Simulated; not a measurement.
# H_O in HfO2 (P2_1/c), charge +1, part 2 of 2

One charge state (+1) of a hydrogen on a lattice site in HfO2 (P2_1/c), run in a cell of 96 host atoms with 1 O taken out and 1 H put in.

Plane-wave PAW DFT, r2SCAN; relaxation and single points of a defect supercell at fixed charge in a uniform background.

So far: The structure; Relaxation, r2SCAN.

## Step 3: Single point on the relaxed structure

Level of this step: plane-wave PAW DFT, r2SCAN; single point of a charged defect supercell on the structure relaxed with r2SCAN; PAW set soft_1.

Defect states can disperse in a cell of this size, so the energy is taken again at a 2×2×2 shifted mesh, on the relaxed structure. This run also reports how far each state near the gap is spread.

The sampling is now a 2×2×2 shifted mesh.

qp1.point/input.yaml reads:

```yaml
crystal:
  checkpoint: "../qp1.relax.run"
  host: checkpoint
total_charge: 1
basis:
  ecutwfc: 500
  xc_grid: 2
hamiltonian:
  xc: r2scan
  pseudopotentials: { kind: paw, paw: { folder: soft_1 } }
kpoints:
  mp_grid: { grid: [2, 2, 2], shift: [0.5, 0.5, 0.5] }
scf:
  occupations: { method: fermi_dirac, width: 0.01 }
  max_iter: 100
output:
  forces: true
  eigenvalues: true
  charged_corrections:
    epsilon: [[5.04, 0.0, 0.14], [0.0, 5.07, 0.0], [0.14, 0.0, 4.75]]
    static_epsilon: [[20.65, 0.0, 1.35], [0.0, 18.84, 0.0], [1.35, 0.0, 15.26]]
    defect_position: [0.534971, 0.583262, 0.422132]
  eigenstates: { localisation: true }
  populations: true
  band_densities: [{ bands: [v1, v1] }, { bands: [c1, c1] }]
  write_density: true
  write_potential: true
  volumetric_format: npy
  elf: true
checkpoint:
  read: "../qp1.relax.run"
  write: "../qp1.point.run"
  compress: false
  write_wavefunctions: false
  write_every: 100000
```

Started as:

```console
> dft run input.yaml --threads 5 --pin off --max-ram 37683MiB --backend cuda --events-out ev --progress --plain --runs-dir out
```

Numbers of over 12 decimals in the logs are rounded to 6 here.

Log:

```text
[...]
crystal.checkpoint: the structure is that of <dir>, a `relax` run, at its step 8: its result, under r2scan at a charge of 1 e; 96 atoms read, 0 with a starting moment; crystal.structure_sha256 for this input is
[...]
GPU FFT provider: cuFFT
GPU libraries: cuBLAS 13.8.2, cuFFT 12.4.0, cuSOLVER 12.3.4
Crystal: 96 atoms, lattice volume = 1107.655 Å³
Basis set: ecut = 500 eV, 28081 PW (Γ), exchange–correlation on 150×160×160 points (8 copies of the dense FFT grid, shifted against one another)
Bands: 726, of which v1, the nominal top of the filled ones, is band 605 counted from 1 (604 counted from 0)
Symmetry: 1 space group operations
[...]
k-points: 4 of 8 (time reversal used)
[...]
Stability of the state it starts from, as read at its close in the unpolarized treatment: not read negative (Ritz values of 1 − χ₀K, real part plus size of imaginary part, from 1.1 to 1.6, by its mixing steps under no symmetry)
[...]
GPU buffer pool allocated for 480000 grid points (all kernels)
[...]
SCF iter   4: F=-539529.753558 eV  HF=-539529.753558 eV  |F-HF|=1.64e-8  |Δ(HF+E_count)|=   5.94e-9  Δρ=1.87e-6  dr2=2.87e-8  dr2_τ=2.29e-9  ethr=8.26e-12  ⟨swp⟩=11.0  Hψ=30984  notcnv=0
SCF 1 converged in 4 iterations: F = -539529.753558 eV  dr2 = 2.87e-8
[...]
SCF converged after 4 iterations
Free energy (F): -539529.753558 eV
[...]
Internal energy: -539529.753558 eV  (E = F + TS)
E sigma→0 (E₀):  -539529.753558 eV
Fermi energy:    14.836250 eV
[...]
--- Forces (eV/Å), atoms counted from 1 ---
  atom   1  Hf     0.01115842    -0.00442901     0.00346176
  atom   2  Hf     0.00461422     0.00518282     0.00085244
  [... 8 atoms left out ...]
  atom  11  O      0.00181607    -0.00474688    -0.00167089
  [... 10 atoms left out ...]
  atom  22  O     -0.00665670    -0.00293841     0.00320578
  [... 12 atoms left out ...]
  atom  35  O     -0.00664299     0.00040395    -0.00204989
  [... 37 atoms left out ...]
  atom  73  Hf     0.00464334     0.00986165     0.00357671
  [... 7 atoms left out ...]
  atom  81  O      0.00292992     0.00061485    -0.00915020
  [... 2 atoms left out ...]
  atom  84  H     -0.00593011    -0.00629283     0.00018427
  [... 3 atoms left out ...]
  atom  88  Hf    -0.00556436     0.01332987     0.00055545
  [... 2 atoms left out ...]
  atom  91  O      0.00495914    -0.00225437     0.00082434
  [... 1 atom left out ...]
  atom  93  O      0.00400952     0.00020505    -0.00363919
  [... 3 atoms left out ...]
  max |Σ_I F_I| component: 1.05e-3 eV/Å
[...]
F Makov-Payne    = n/a  (the rows are of the electrons' constant alone; dft place-levels tells what screens the charge)
[...]
--- Band table (eV) ---
[...]
[... further k-points left out ...]
--- Löwdin populations: 96 sites ---
  site symbol       q [e]
     0     Hf     24.4888
     1     Hf     24.5385
  [... 8 atoms left out ...]
    10      O      6.6778
  [... 10 atoms left out ...]
    21      O      6.6748
  [... 12 atoms left out ...]
    34      O      6.6820
  [... 37 atoms left out ...]
    72     Hf     24.5123
  [... 7 atoms left out ...]
    80      O      6.6807
  [... 2 atoms left out ...]
    83      H      1.3143
  [... 3 atoms left out ...]
    87     Hf     24.5369
  [... 2 atoms left out ...]
    90      O      6.7202
  [... 1 atom left out ...]
    92      O      6.6828
  [... 3 atoms left out ...]
  spilling = 0.002666 (of n_electrons = 1210.000000)
--- Band densities, each state counted as filled ---
  window                                       electrons  max residual (eV)  cut levels
  bands: [v1, v1]                               2.000000             1.9e-9           0
  bands: [c1, c1]                               2.000000             9.2e-5           0
```

It took 19 s on 1 × NVIDIA H100 80GB HBM3 with 5 threads of AMD EPYC 7R13 (Zen 3), shared host; peak memory 4 GiB; 60 s of CPU time.

Under r2SCAN at a 2×2×2 shifted mesh the largest force component on this structure is 0.01 eV/Å.

States next to the filling edge at the first k-point, on the run's own zero (eigenstates.tsv). The participation number counts the atoms that a state is spread over, of 96; bands count from 0.

```
spin  band  energy (eV)  occupation  participation  largest share on  share
both   599       12.088        2.00           43.7               O57   0.06
both   600       12.120        2.00           35.3               H84   0.09
both   601       12.164        2.00           57.1               O46   0.04
both   602       12.199        2.00           35.3               O83   0.04
both   603       12.370        2.00           19.4               O47   0.09
both   604       12.438        2.00           20.8               O94   0.06
both   605       17.270        0.00           41.4              Hf73   0.08
both   606       17.354        0.00           58.4              Hf73   0.05
both   607       17.411        0.00           45.5              Hf73   0.07
both   608       17.508        0.00           52.3               Hf2   0.06
both   609       17.639        0.00           52.7              Hf88   0.05
```

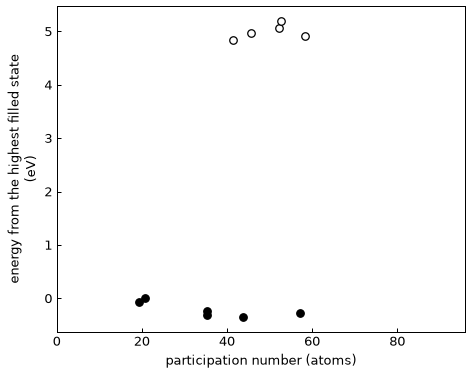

States next to the filling edge at the first k-point: energy against spread. Filled marks are occupied, open marks empty.

Under r2SCAN at the first k-point of a 2×2×2 shifted mesh, the highest filled state is spread over 21 of 96 atoms, and the lowest empty one, 4.83 eV above it, is spread over 41 of 96 atoms.

Valence electrons by atom (Löwdin), nearest atoms first, with the excess over far atoms of the same element, which can also hold differences between inequivalent host sites (the log counts sites from 0):

```
atom  distance from the centre (Å)  electrons  excess
 H84                          0.06      1.314       -
Hf73                          2.13     24.512   0.030
 Hf2                          2.14     24.538   0.056
Hf88                          2.20     24.537   0.055
 O91                          2.41      6.720   0.026
 O22                          2.51      6.675  -0.019
 O81                          2.67      6.681  -0.014
 O93                          2.74      6.683  -0.012
```

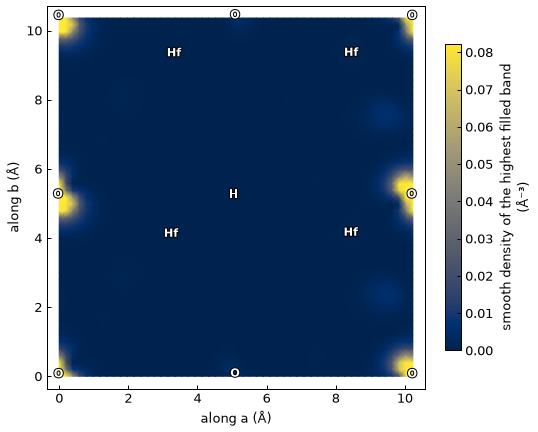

Smooth density of the highest filled band in the ab plane at fractional z = 0.422, through the centre, with atoms of Hf and O and H within 0.45 Å of it.

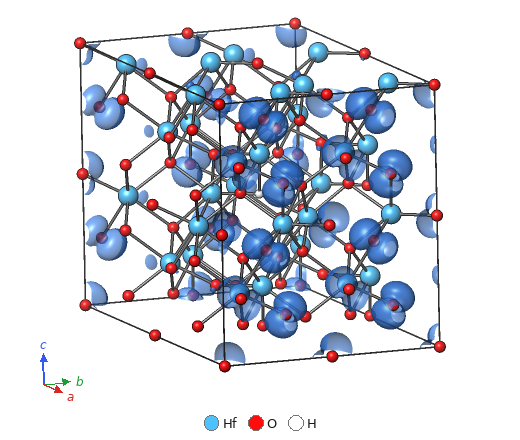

Surface of smooth density of the highest filled band = 0.0096 Å⁻³, which holds about 70 % of the integral of its size. Bonds to atoms that aren't drawn are left out.

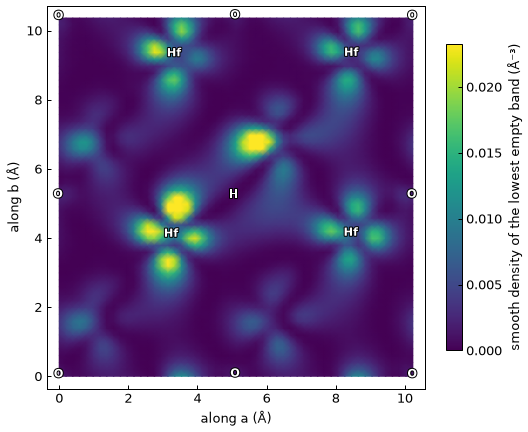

Smooth density of the lowest empty band in the ab plane at fractional z = 0.422, through the centre, with atoms of Hf and O and H within 0.45 Å of it.

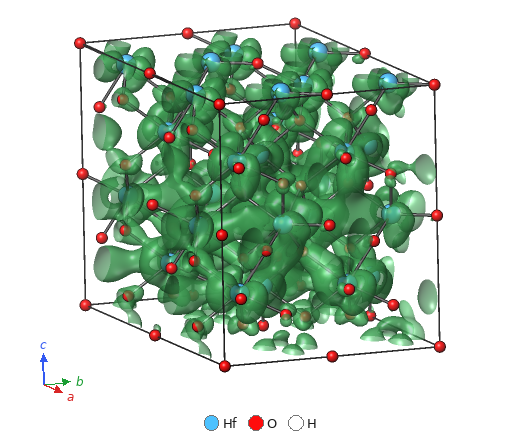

Surface of smooth density of the lowest empty band = 0.0022 Å⁻³, which holds about 70 % of the integral of its size. Bonds to atoms that aren't drawn are left out.

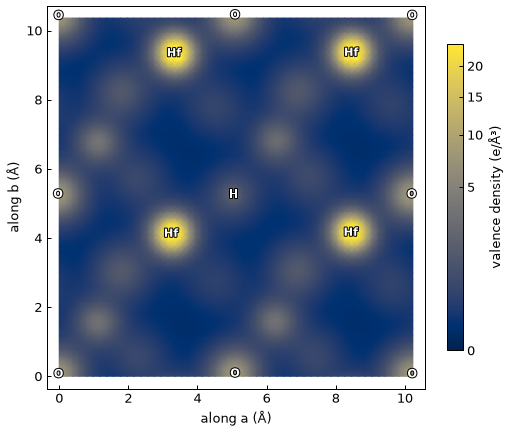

Valence density in the ab plane at fractional z = 0.422, through the centre, with atoms of Hf and O and H within 0.45 Å of it. It is the smooth field of the valence electrons, not physical close to the nuclei. The colour scale is stretched toward low values.

From the caveats of place-levels on the r2SCAN run of this state at a 2×2×2 shifted mesh, each cut to its opening words:

- charge +1: it parts from the run at its places by a charge that spreads by about 3.9 Å along one vector (1.8 Å or more is wide), by its potential at epsilon [[5.04, 0, [...]

## Step 4: Results

```yaml
charge: +1
total_moment: none, the run has no spin polarisation
energy_gained_in_the_first_finished_relaxation_of_this_state_as_set_up: 2.44 eV, from the randomly displaced start
largest_displacement_from_the_ideal_sites: 0.13 Å
neighbours_of_h84: Hf 2.10, Hf 2.17, Hf 2.19, O 2.44, O 2.48, O 2.70, O 2.71, O 2.75, O 2.76 Å
move_of_h84_off_its_site: 0.06 Å
highest_filled_state_at_the_first_k_point: spread over 21 of 96 atoms
lowest_empty_state_at_the_first_k_point: 4.83 eV above it, spread over 41 of 96 atoms
```

What this shows: At charge +1 the cell relaxes by 2.44 eV from its start (a figure that depends in part on that start) in its first finished relaxation; after the last one (r2SCAN) atoms stand up to 0.13 Å from the ideal sites; at the first k-point the highest filled state is spread over 21 of 96 atoms and the lowest empty one lies 4.83 eV above it. place-levels (r2SCAN) holds charge +1 at 0 μB, and puts (+2/+1) at -0.04 eV (with band filling) and (+1/0) at 4.45 eV above the valence top, with a gap of 4.60 eV. The energy fell by 2.439 eV from the randomly displaced start; against the sites as typed, O91 ends farthest off, by 0.13 Å, once the mean shift is taken out. Against a neutral run at the same places, place-levels reads the difference in charge as wide (3.94 Å where it is widest against the cell, wide from 1.79 Å); the carrier so read can be that of either run. Limits: r2SCAN makes the gap too small and tends to spread out bound carriers; spin–orbit coupling, which can matter with heavy atoms, is left out.

[Logs are printed without paths, hosts, clocks, repeated set-up lines and the standing remarks that a program may print on its own settings, such as how far it seeks lower states.]

[Hosts, paths, dates, database ids (printed as entryN), source tags and the programs' standing remarks are cut or masked in the printed files.]

[A defect's name tells the site on which it was built; relaxed atoms can leave that site.]

[For some hosts the program warned that the k-mesh of the response run may be too coarse for force constants and the static dielectric constant; such warnings are not shown here.]
